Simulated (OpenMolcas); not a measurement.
## Multiconfigurational calculation for Cm

System: Cm.
Method: state-averaged SS-CASPT2, IPEA shift 0.25, imaginary shift 0.1 hartree, closed shells 6s 6p 7s correlated, active space 8 electrons in the shell 5f, basis ANO-RCC-VDZP, DKH2 scalar Hamiltonian, spin-orbit coupling by RASSI with atomic mean-field integrals (OpenMolcas).

**Input**
```
&GATEWAY
Coord
1

Cm 0.0 0.0 0.0
Basis=ANO-RCC-VDZP
Group=XYZ
NoMove
AngMom=0.0 0.0 0.0
AMFI
&SEWARD
&RASSCF
FileOrb=start.orb
Symmetry=1
Spin=7
nActEl=8 0 0
Inactive=22 22
Ras2=0 7
CIRoot=7 7 1
SDav=7
CIMx=300
Iter=120 100
PrWF=0.3
OrbListing=Nothing
MaxOrb=0
Atom
>>> COPY $Project.JobIph JOB001
&RASSCF
FileOrb=start.orb
Symmetry=1
Spin=5
nActEl=8 0 0
Inactive=22 22
Ras2=0 7
CIRoot=140 140 1
SDav=140
CIMx=300
Iter=120 100
PrWF=0.3
OrbListing=Nothing
MaxOrb=0
Atom
>>> COPY $Project.JobIph JOB002
&RASSCF
FileOrb=start.orb
Symmetry=1
Spin=3
nActEl=8 0 0
Inactive=22 22
Ras2=0 7
CIRoot=272 272 1
SDav=588
CIMx=300
Iter=120 100
PrWF=0.3
OrbListing=Nothing
MaxOrb=0
Atom
CIOnly
>>> COPY $Project.JobIph JOB003
&RASSCF
FileOrb=start.orb
Symmetry=1
Spin=1
nActEl=8 0 0
Inactive=22 22
Ras2=0 7
CIRoot=272 272 1
SDav=490
CIMx=300
Iter=120 100
PrWF=0.3
OrbListing=Nothing
MaxOrb=0
Atom
CIOnly
>>> COPY $Project.JobIph JOB004
&RASSI
NrOfJobIphs=4 7 105 136 26
1 2 3 4 5 6 7
1 2 3 4 5 6 7 8 9 10 11 12 13 14 15 16 17 18 19 20 21 22 23 24 25 26 27
28 29 30 31 32 33 34 35 36 37 38 39 40 41 42 43 44 45 46 47 48 49 50 51
52 53 54 55 56 57 58 59 60 61 62 63 64 65 66 67 68 69 70 71 72 73 74 75
76 77 78 79 80 81 82 83 84 85 86 87 88 89 90 91 92 93 94 95 96 97 98 99
100 101 102 103 104 105
1 2 3 4 5 6 7 8 9 10 11 12 13 14 15 16 17 18 19 20 21 22 23 24 25 26 27
28 29 30 31 32 33 34 35 36 37 38 39 40 41 42 43 44 45 46 47 48 49 50 51
52 53 54 55 56 57 58 59 60 61 62 63 64 65 66 67 68 69 70 71 72 73 74 75
76 77 78 79 80 81 82 83 84 85 86 87 88 89 90 91 92 93 94 95 96 97 98 99
100 101 102 103 104 105 106 107 108 109 110 111 112 113 114 115 116 117
118 119 120 121 122 123 124 125 126 127 128 129 130 131 132 133 134 135
136
1 2 3 4 5 6 7 8 9 10 11 12 13 14 15 16 17 18 19 20 21 22 23 24 25 26
IphNames
JOB001
JOB002
JOB003
JOB004
EJob
SpinOrbit
DIPRint=1.0
SOCoupling=1000.0
Subsets=2
Property=9
'ANGMOM' 1 'ANGMOM' 2 'ANGMOM' 3 'MLTPL  1' 1 'MLTPL  1' 2 'MLTPL  1' 3
'AMFI' 1 'AMFI' 2 'AMFI' 3
SOProperty=3
'ANGMOM' 1 'ANGMOM' 2 'ANGMOM' 3
>>> COPY JOB001 $Project.JobIph
&CASPT2
Multistate=7 1 2 3 4 5 6 7
Frozen=20 19
IPEA=0.25
Imaginary=0.1
MaxIter=60
WThr=0.0 0.3 0.05
PrWF=0.5
NoMix
>>> COPY JOB002 $Project.JobIph
&CASPT2
Multistate=105 1 2 3 4 5 6 7 8 9 10 11 12 13 14 15 16 17 18 19 20 21 22
23 24 25 26 27 28 29 30 31 32 33 34 35 36 37 38 39 40 41 42 43 44 45 46
47 48 49 50 51 52 53 54 55 56 57 58 59 60 61 62 63 64 65 66 67 68 69 70
71 72 73 74 75 76 77 78 79 80 81 82 83 84 85 86 87 88 89 90 91 92 93 94
95 96 97 98 99 100 101 102 103 104 105
NoMult
Frozen=20 19
IPEA=0.25
Imaginary=0.1
MaxIter=60
WThr=0.0 0.3 0.05
PrWF=0.5
NoMix
>>> COPY JOB003 $Project.JobIph
&CASPT2
Multistate=136 1 2 3 4 5 6 7 8 9 10 11 12 13 14 15 16 17 18 19 20 21 22
23 24 25 26 27 28 29 30 31 32 33 34 35 36 37 38 39 40 41 42 43 44 45 46
47 48 49 50 51 52 53 54 55 56 57 58 59 60 61 62 63 64 65 66 67 68 69 70
71 72 73 74 75 76 77 78 79 80 81 82 83 84 85 86 87 88 89 90 91 92 93 94
95 96 97 98 99 100 101 102 103 104 105 106 107 108 109 110 111 112 113
114 115 116 117 118 119 120 121 122 123 124 125 126 127 128 129 130 131
132 133 134 135 136
NoMult
Frozen=20 19
IPEA=0.25
Imaginary=0.1
MaxIter=60
WThr=0.0 0.3 0.05
PrWF=0.5
NoMix
>>> COPY JOB004 $Project.JobIph
&CASPT2
Multistate=26 1 2 3 4 5 6 7 8 9 10 11 12 13 14 15 16 17 18 19 20 21 22
23 24 25 26
Frozen=20 19
IPEA=0.25
Imaginary=0.1
MaxIter=60
WThr=0.0 0.3 0.05
PrWF=0.5
NoMix
```

The file start.orb holds starting orbitals from an earlier step. A driver script formed the levels outside the program, from RASSI's spin-orbit matrix and the CASPT2 energies (for multi-state variants, the effective Hamiltonian), averaged over the components of each term or state. The log and the time are those of the CASPT2 step.

Hardware: 1 thread of Arm Neoverse V1, 24 GiB of memory available, shared host.

Command:
```bash
OMP_NUM_THREADS=1 MOLCAS_MEM=2252 MOLCAS_PROJECT=a pymolcas a.inp > a.log  # once for each step of the input, in one work folder
```

**The program's output (extracts)**
```
--- CASPT2 ---
Orbital specifications:
      -----------------------

      Symmetry species                           1   2
                                                ag  au
      Frozen orbitals                           20  19
      Inactive orbitals                          2   3
      Active orbitals                            0   7
      Secondary orbitals                        20  13
      Deleted orbitals                           0   0
      Number of basis functions                 42  42
Type of calculation                        MS-CASPT2
      Fock operator                              state-specific
      IPEA shift                                 0.25
      Real shift                                 0.00
      Imaginary shift                            0.10
      The input orbitals will be transformed to quasi-canonical
Reference energy:      -31191.0890003256
      E2 (Non-variational):      -0.6400131280
      Shift correction:          -0.0014977460
      E2 (Variational):          -0.6415108739
      Total energy:          -31191.7305111995
      Residual norm:              0.0000009000
      Reference weight:           0.82374
      Contributions to the CASPT2 correlation energy
      Active & Virtual Only:         -0.1829775650
      One Inactive Excited:          -0.2956297306
      Two Inactive Excited:          -0.1614058323
Reference energy:      -31191.0890003256
      E2 (Non-variational):      -0.6400119015
      Shift correction:          -0.0015028785
      E2 (Variational):          -0.6415147800
      Total energy:          -31191.7305151056
      Residual norm:              0.0000009289
      Reference weight:           0.82371
      Contributions to the CASPT2 correlation energy
      Active & Virtual Only:         -0.1829776684
      One Inactive Excited:          -0.2956288493
      Two Inactive Excited:          -0.1614053837
::    CASPT2 Root  1     Total energy: -31191.73051120
::    CASPT2 Root  2     Total energy: -31191.73051511
::    CASPT2 Root  3     Total energy: -31191.73045316
::    CASPT2 Root  4     Total energy: -31191.73034072
::    CASPT2 Root  5     Total energy: -31191.73039062
::    CASPT2 Root  6     Total energy: -31191.73073723
::    CASPT2 Root  7     Total energy: -31191.73077884
::    MS-CASPT2 Root  1     Total energy: -31191.73078018
::    MS-CASPT2 Root  2     Total energy: -31191.73073776
::    MS-CASPT2 Root  3     Total energy: -31191.73052439
::    MS-CASPT2 Root  4     Total energy: -31191.73050610
::    MS-CASPT2 Root  5     Total energy: -31191.73045331
::    MS-CASPT2 Root  6     Total energy: -31191.73038808
::    MS-CASPT2 Root  7     Total energy: -31191.73033705
--- CASPT2 ---
Orbital specifications:
      -----------------------

      Symmetry species                           1   2
                                                ag  au
      Frozen orbitals                           20  19
      Inactive orbitals                          2   3
      Active orbitals                            0   7
      Secondary orbitals                        20  13
      Deleted orbitals                           0   0
      Number of basis functions                 42  42
Type of calculation                        SS-CASPT2
      Fock operator                              state-specific
      IPEA shift                                 0.25
      Real shift                                 0.00
      Imaginary shift                            0.10
      The input orbitals will be transformed to quasi-canonical
Reference energy:      -31191.0075326947
      E2 (Non-variational):      -0.6587395806
      Shift correction:          -0.0016139718
      E2 (Variational):          -0.6603535524
      Total energy:          -31191.6678862471
      Residual norm:              0.0000002232
      Reference weight:           0.81602
      Contributions to the CASPT2 correlation energy
      Active & Virtual Only:         -0.1969771918
      One Inactive Excited:          -0.2987990415
      Two Inactive Excited:          -0.1629633473
Reference energy:      -31191.0075326947
      E2 (Non-variational):      -0.6590557561
      Shift correction:          -0.0016375277
      E2 (Variational):          -0.6606932837
      Total energy:          -31191.6682259785
      Residual norm:              0.0000002338
      Reference weight:           0.81572
      Contributions to the CASPT2 correlation energy
      Active & Virtual Only:         -0.1971118823
      One Inactive Excited:          -0.2989713188
      Two Inactive Excited:          -0.1629725550
::    CASPT2 Root  1     Total energy: -31191.66788625
::    CASPT2 Root  2     Total energy: -31191.66822598
::    CASPT2 Root  3     Total energy: -31191.66810043
::    CASPT2 Root  4     Total energy: -31191.66821541
::    CASPT2 Root  5     Total energy: -31191.66815292
::    CASPT2 Root  6     Total energy: -31191.63921842
::    CASPT2 Root  7     Total energy: -31191.63938573
::    CASPT2 Root  8     Total energy: -31191.63923990
::    CASPT2 Root  9     Total energy: -31191.63946826
::    CASPT2 Root 10     Total energy: -31191.63925069
::    CASPT2 Root 11     Total energy: -31191.63931532
::    CASPT2 Root 12     Total energy: -31191.63935045
::    CASPT2 Root 13     Total energy: -31191.63930119
::    CASPT2 Root 14     Total energy: -31191.63916019
::    CASPT2 Root 15     Total energy: -31191.63922922
::    CASPT2 Root 16     Total energy: -31191.63907484
::    CASPT2 Root 17     Total energy: -31191.63936397
::    CASPT2 Root 18     Total energy: -31191.63938304
::    CASPT2 Root 19     Total energy: -31191.63945434
::    CASPT2 Root 20     Total energy: -31191.63946474
::    CASPT2 Root 21     Total energy: -31191.63924264
::    CASPT2 Root 22     Total energy: -31191.63961076
::    CASPT2 Root 23     Total energy: -31191.64967841
::    CASPT2 Root 24     Total energy: -31191.64968063
::    CASPT2 Root 25     Total energy: -31191.64979168
::    CASPT2 Root 26     Total energy: -31191.64962801
::    CASPT2 Root 27     Total energy: -31191.64943103
::    CASPT2 Root 28     Total energy: -31191.64951459
::    CASPT2 Root 29     Total energy: -31191.64965451
::    CASPT2 Root 30     Total energy: -31191.64970706
--- CASPT2 ---
Orbital specifications:
      -----------------------

      Symmetry species                           1   2
                                                ag  au
      Frozen orbitals                           20  19
      Inactive orbitals                          2   3
      Active orbitals                            0   7
      Secondary orbitals                        20  13
      Deleted orbitals                           0   0
      Number of basis functions                 42  42
Type of calculation                        SS-CASPT2
      Fock operator                              state-specific
      IPEA shift                                 0.25
      Real shift                                 0.00
      Imaginary shift                            0.10
      The input orbitals will be transformed to quasi-canonical
Reference energy:      -31190.9396325733
      E2 (Non-variational):      -0.6696204686
      Shift correction:          -0.0016453111
      E2 (Variational):          -0.6712657797
      Total energy:          -31191.6108983530
      Residual norm:              0.0000008590
      Reference weight:           0.81284
      Contributions to the CASPT2 correlation energy
      Active & Virtual Only:         -0.2064508157
      One Inactive Excited:          -0.2981575174
      Two Inactive Excited:          -0.1650121354
Reference energy:      -31190.9396325733
      E2 (Non-variational):      -0.6696205773
      Shift correction:          -0.0016453272
      E2 (Variational):          -0.6712659045
      Total energy:          -31191.6108984778
      Residual norm:              0.0000008590
      Reference weight:           0.81284
      Contributions to the CASPT2 correlation energy
      Active & Virtual Only:         -0.2064510173
      One Inactive Excited:          -0.2981574246
      Two Inactive Excited:          -0.1650121354
::    CASPT2 Root  1     Total energy: -31191.61089835
::    CASPT2 Root  2     Total energy: -31191.61089848
::    CASPT2 Root  3     Total energy: -31191.61089839
::    CASPT2 Root  4     Total energy: -31191.57305295
::    CASPT2 Root  5     Total energy: -31191.57307117
::    CASPT2 Root  6     Total energy: -31191.57245398
::    CASPT2 Root  7     Total energy: -31191.57241334
::    CASPT2 Root  8     Total energy: -31191.57213013
::    CASPT2 Root  9     Total energy: -31191.57214480
::    CASPT2 Root 10     Total energy: -31191.57240471
::    CASPT2 Root 11     Total energy: -31191.57207785
::    CASPT2 Root 12     Total energy: -31191.57248116
::    CASPT2 Root 13     Total energy: -31191.57216713
::    CASPT2 Root 14     Total energy: -31191.57251416
::    CASPT2 Root 15     Total energy: -31191.57205719
::    CASPT2 Root 16     Total energy: -31191.57178130
::    CASPT2 Root 17     Total energy: -31191.57217271
::    CASPT2 Root 18     Total energy: -31191.57230885
::    CASPT2 Root 19     Total energy: -31191.57216657
::    CASPT2 Root 20     Total energy: -31191.57256964
::    CASPT2 Root 21     Total energy: -31191.57227445
::    CASPT2 Root 22     Total energy: -31191.57219595
::    CASPT2 Root 23     Total energy: -31191.57241540
::    CASPT2 Root 24     Total energy: -31191.57242427
::    CASPT2 Root 25     Total energy: -31191.57219868
::    CASPT2 Root 26     Total energy: -31191.57211404
::    CASPT2 Root 27     Total energy: -31191.57783838
::    CASPT2 Root 28     Total energy: -31191.57797311
::    CASPT2 Root 29     Total energy: -31191.57791597
::    CASPT2 Root 30     Total energy: -31191.57768381
--- CASPT2 ---
Orbital specifications:
      -----------------------

      Symmetry species                           1   2
                                                ag  au
      Frozen orbitals                           20  19
      Inactive orbitals                          2   3
      Active orbitals                            0   7
      Secondary orbitals                        20  13
      Deleted orbitals                           0   0
      Number of basis functions                 42  42
Type of calculation                        MS-CASPT2
      Fock operator                              state-specific
      IPEA shift                                 0.25
      Real shift                                 0.00
      Imaginary shift                            0.10
      The input orbitals will be transformed to quasi-canonical
Reference energy:      -31190.9092673308
      E2 (Non-variational):      -0.6721420799
      Shift correction:          -0.0016812507
      E2 (Variational):          -0.6738233306
      Total energy:          -31191.5830906614
      Residual norm:              0.0000004494
      Reference weight:           0.81175
      Contributions to the CASPT2 correlation energy
      Active & Virtual Only:         -0.2102144624
      One Inactive Excited:          -0.2968319513
      Two Inactive Excited:          -0.1650956662
Reference energy:      -31190.9079082892
      E2 (Non-variational):      -0.6317347865
      Shift correction:          -0.0013703250
      E2 (Variational):          -0.6331051114
      Total energy:          -31191.5410134007
      Residual norm:              0.0000007183
      Reference weight:           0.82869
      Contributions to the CASPT2 correlation energy
      Active & Virtual Only:         -0.1787794309
      One Inactive Excited:          -0.2925274846
      Two Inactive Excited:          -0.1604278710
::    CASPT2 Root  1     Total energy: -31191.58309066
::    CASPT2 Root  2     Total energy: -31191.54101340
::    CASPT2 Root  3     Total energy: -31191.54195448
::    CASPT2 Root  4     Total energy: -31191.54096323
::    CASPT2 Root  5     Total energy: -31191.54026770
::    CASPT2 Root  6     Total energy: -31191.54104423
::    CASPT2 Root  7     Total energy: -31191.54078837
::    CASPT2 Root  8     Total energy: -31191.54060921
::    CASPT2 Root  9     Total energy: -31191.54022307
::    CASPT2 Root 10     Total energy: -31191.54038988
::    CASPT2 Root 11     Total energy: -31191.54055449
::    CASPT2 Root 12     Total energy: -31191.54084740
::    CASPT2 Root 13     Total energy: -31191.54039274
::    CASPT2 Root 14     Total energy: -31191.54035141
::    CASPT2 Root 15     Total energy: -31191.54036869
::    CASPT2 Root 16     Total energy: -31191.54071805
::    CASPT2 Root 17     Total energy: -31191.54049899
::    CASPT2 Root 18     Total energy: -31191.54051754
::    CASPT2 Root 19     Total energy: -31191.54018852
::    CASPT2 Root 20     Total energy: -31191.54037392
::    CASPT2 Root 21     Total energy: -31191.54061441
::    CASPT2 Root 22     Total energy: -31191.54080509
::    CASPT2 Root 23     Total energy: -31191.54054697
::    CASPT2 Root 24     Total energy: -31191.54039531
::    CASPT2 Root 25     Total energy: -31191.54060712
::    CASPT2 Root 26     Total energy: -31191.54053978
::    MS-CASPT2 Root  1     Total energy: -31191.58309067
::    MS-CASPT2 Root  2     Total energy: -31191.54545824
::    MS-CASPT2 Root  3     Total energy: -31191.54408293
::    MS-CASPT2 Root  4     Total energy: -31191.54362160
```

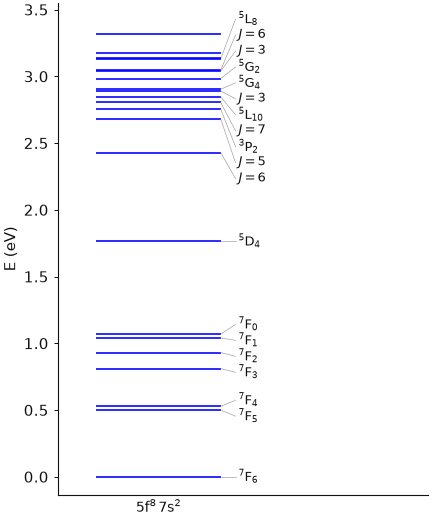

**Figure 1.** Level diagram of Cm I (neutral curium). The lowest level is 5f⁸ 7s² ⁷F₆. The first excited level, 5f⁸ 7s² ⁷F₅, lies at 0.501 eV. The ground term spreads over 1.07 eV in the order J = 6, 5, 4, 3, 2, 1, 0, an inverted multiplet. All levels drawn have even parity, so no electric dipole line joins them. The leading LS term holds 61 % of a level on average, 80 % of the ground level. The ground level has g = 1.465. Spin-orbit coupling puts the ground level 1.10 eV below the lowest spin-free term.

| Configuration | Level | E (eV) | Landé g |
| --- | --- | --- | --- |
| 5f⁸ 7s² | ⁷F₆ | 0 | 1.465 |
| 5f⁸ 7s² | ⁷F₅ | 0.5012 | 1.471 |
| 5f⁸ 7s² | ⁷F₄ | 0.5275 | 1.472 |
| 5f⁸ 7s² | ⁷F₃ | 0.8105 | 1.473 |
| 5f⁸ 7s² | ⁷F₂ | 0.9316 | 1.480 |
| 5f⁸ 7s² | ⁷F₁ | 1.041 | 1.486 |
| 5f⁸ 7s² | ⁷F₀ | 1.069 | – |
| 5f⁸ 7s² | ⁵D₄ | 1.764 | 1.477 |
| 5f⁸ 7s² | J = 6 (even, mixed) | 2.430 | 1.239 |
| 5f⁸ 7s² | J = 5 (even, mixed) | 2.681 | 1.190 |
| 5f⁸ 7s² | ³P₂ | 2.755 | 1.503 |
| 5f⁸ 7s² | J = 7 (even, mixed) | 2.806 | 1.126 |
| 5f⁸ 7s² | ⁵L₁₀ | 2.847 | 1.184 |
| 5f⁸ 7s² | J = 3 (even, mixed) | 2.891 | 1.251 |
| 5f⁸ 7s² | ⁵G₄ | 2.905 | 1.081 |
| 5f⁸ 7s² | ⁵G₂ | 2.984 | 0.404 |
| 5f⁸ 7s² | J = 3 (even, mixed) | 3.040 | 1.111 |
| 5f⁸ 7s² | J = 6 (even, mixed) | 3.047 | 0.842 |

**Results in brief**

- outcome: converged; degenerate states are split by up to 388 cm⁻¹
- lowest level: 5f⁸ 7s² ⁷F₆
- first excited level: 5f⁸ 7s² ⁷F₅, 4,042 cm⁻¹
- energy of the lowest spin-free term: −31191.73053 hartree
- energy of the lowest spin-orbit level: −31191.77088 hartree
- CASPT2 correlation energy: −0.6415 hartree
- largest spread among components of a term: 387.6 cm⁻¹
- lowest reference weight: 0.811
- wall time: 2.4 min

**Notes**

The components of ¹Q, which symmetry makes degenerate, are split by 388 cm⁻¹ in CASPT2, and those of 19 more by over 50 cm⁻¹. This is an artefact; the levels of such states rest on averages and are uncertain by about as much. The run is of multi-state type; this report uses its single-state energies. Caveats: listed ground configuration lies outside the active space; only configurations of the active space are included; spin-free states above about 40,000 cm⁻¹ are left out of the spin-orbit step.
